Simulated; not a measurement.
## C$_{7}$H$_{12}$O$_{2}$: single-point calculation

System: C$_{7}$H$_{12}$O$_{2}$, SMILES CCC(=O)CC(=O)CC.
Method: RKS PBE/STO-3G.

Some settings of this run were made unusual or wrong on purpose. The geometry comes from this level: PBE0-D4/def2-TZVP.

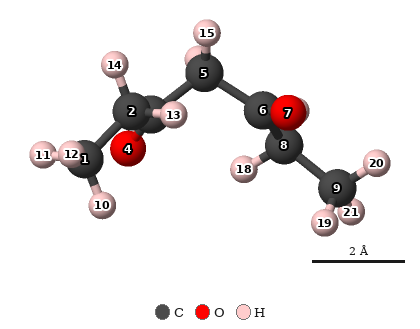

*The structure (ball-and-stick view, seen at a tilt; atoms are numbered from 1 in the order of the input).*

### The input
```yaml
crystal:
  periodic: [false, false, false]
  atoms:
    - {symbol: C, position_ang: [0.828934, 0.048682, -3.162017]}
    - {symbol: C, position_ang: [0.997982, -0.701012, -1.859200]}
    - {symbol: C, position_ang: [-0.256173, -0.784092, -1.035736]}
    - {symbol: O, position_ang: [-1.326626, -0.377783, -1.412411]}
    - {symbol: C, position_ang: [-0.092902, -1.368292, 0.360465]}
    - {symbol: C, position_ang: [0.181934, -0.202479, 1.300000]}
    - {symbol: O, position_ang: [1.304644, 0.203167, 1.466699]}
    - {symbol: C, position_ang: [-1.027803, 0.421958, 1.936011]}
    - {symbol: C, position_ang: [-0.730585, 1.685165, 2.713115]}
    - {symbol: H, position_ang: [0.522884, 1.080251, -2.980795]}
    - {symbol: H, position_ang: [0.059443, -0.413278, -3.782050]}
    - {symbol: H, position_ang: [1.764628, 0.062007, -3.723415]}
    - {symbol: H, position_ang: [1.770919, -0.256738, -1.219390]}
    - {symbol: H, position_ang: [1.335376, -1.732028, -2.027867]}
    - {symbol: H, position_ang: [0.757163, -2.049368, 0.402207]}
    - {symbol: H, position_ang: [-1.019060, -1.876528, 0.629124]}
    - {symbol: H, position_ang: [-1.482790, -0.346710, 2.574294]}
    - {symbol: H, position_ang: [-1.759680, 0.587213, 1.135260]}
    - {symbol: H, position_ang: [-0.307093, 2.452053, 2.062585]}
    - {symbol: H, position_ang: [-0.004957, 1.495556, 3.505255]}
    - {symbol: H, position_ang: [-1.640839, 2.082956, 3.164866]}
basis:
  gaussian: {orbitals: STO-3G, final_grid: {core_spheres: 1, valence_spheres: 1, degree: 3}}
hamiltonian: {xc: {name: PBE}}
```

Run on 4 CPU threads, shared host.

Launched with:
```bash
dft run in.yaml --threads 4 --pin off --events-out ev --progress --plain --max-ram 66560MiB --backend cpu
```

### What the program printed
```
Functional definition: PBE
  name "PBE"
  cite "Perdew, Burke & Ernzerhof, Phys. Rev. Lett. 77, 3865 (1996) doi:10.1103/PhysRevLett.77.3865"
  parent pbe
  parameter kappa = 0.804
  parameter beta = 0.06672455060314922
  exchange = pbe_x(kappa = kappa, mu = beta*pi^2/3)
  correlation = pbe_c(beta = beta)
822 factors; integrals over basis functions are off by at most 3.8e-5 eV
mean field evaluation 1: about -11384.9101 eV, gradient 3.2e1 eV
mean field evaluation 2: about -11365.5024 eV, gradient 9.5e1 eV
mean field evaluation 4: about -11387.7087 eV, gradient 1.8e0 eV
mean field evaluation 8: about -11323.2921 eV, gradient 2.8e1 eV
mean field evaluation 16: about -11325.7110 eV, gradient 1.9e-3 eV
mean field -11325.71104114 eV, -416.2122039193 hartree, gradient 3.3e-5 eV, S^2 0.000000; 0 other end points of the search recorded, 0 dependent functions left out
reference -11325.71104747 eV, -416.2122041519 hartree; 35, 35 occupied and 22, 22 virtual orbitals, 822 factors
Total energy: -11325.71104747 eV, -416.2122041519 hartree
```

### What the run reported

```json
{"quantity": "outcome", "value": "converged"}
{"quantity": "total energy", "value": "−11325.7110 eV"}
{"quantity": "SCF solution under orbital rotations", "value": "stable"}
{"quantity": "peak memory", "value": "0.12 GiB"}
```

### Diagnosis

The input was spoiled on purpose: grid. The run converged all the same; its numbers are those of the faulty input and shouldn't be used.

Time and hardware: the run behind this (21 atoms in its input) needed 0.4 s (wall time) on 4 threads of AMD EPYC 7R13. The machine was shared with other jobs. The program was a development build.
